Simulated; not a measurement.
# Spin waves in GdRh₂

GdRh₂ (space group Fd3̄m, No. 227); a = 7.531 Å. Magnons computed with PBEsol with a Hubbard term (U − J = 6.0 eV on Gd, a chosen value on which the result depends), from exchange couplings between the atomic moments.

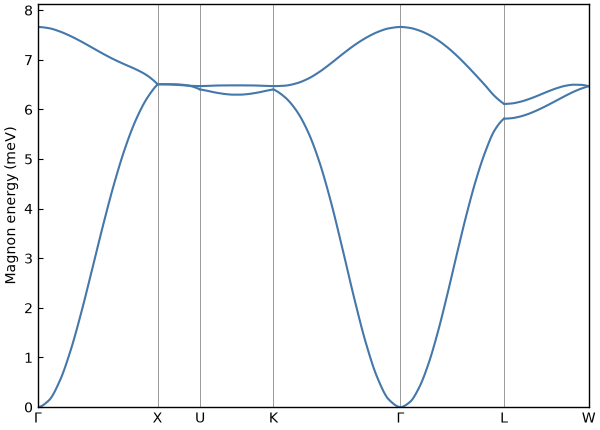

The order computed is ferromagnetic, with moments of 7.11 μB on Gd. It is the lowest of the few orders that were tried for this material, which needn't be the order found in nature. Two branches, one for each magnetic atom of the cell, reach up to 7.7 meV, at Γ. From Γ towards X the lowest branch starts as the square of the wavevector, as it should in a ferromagnet; the stiffness in that direction is about 23 meV Å². Spin–orbit coupling, which would open a small gap at Γ, and the damping by electron–hole excitations are left out. In a metal that damping can wash out the upper part of the spectrum.

Whether GdRh₂ takes this structure at room conditions isn't tested here.

Measured cost: 13 min on 4 threads of Arm Neoverse V1, shared host (SCF, exchange couplings and bands, from a saved state, PBEsol+U, spin-polarised, GdRh2, 6 atoms, k-mesh 8×8×8, cutoff 420 eV). The earlier runs whose files it reads are not counted.
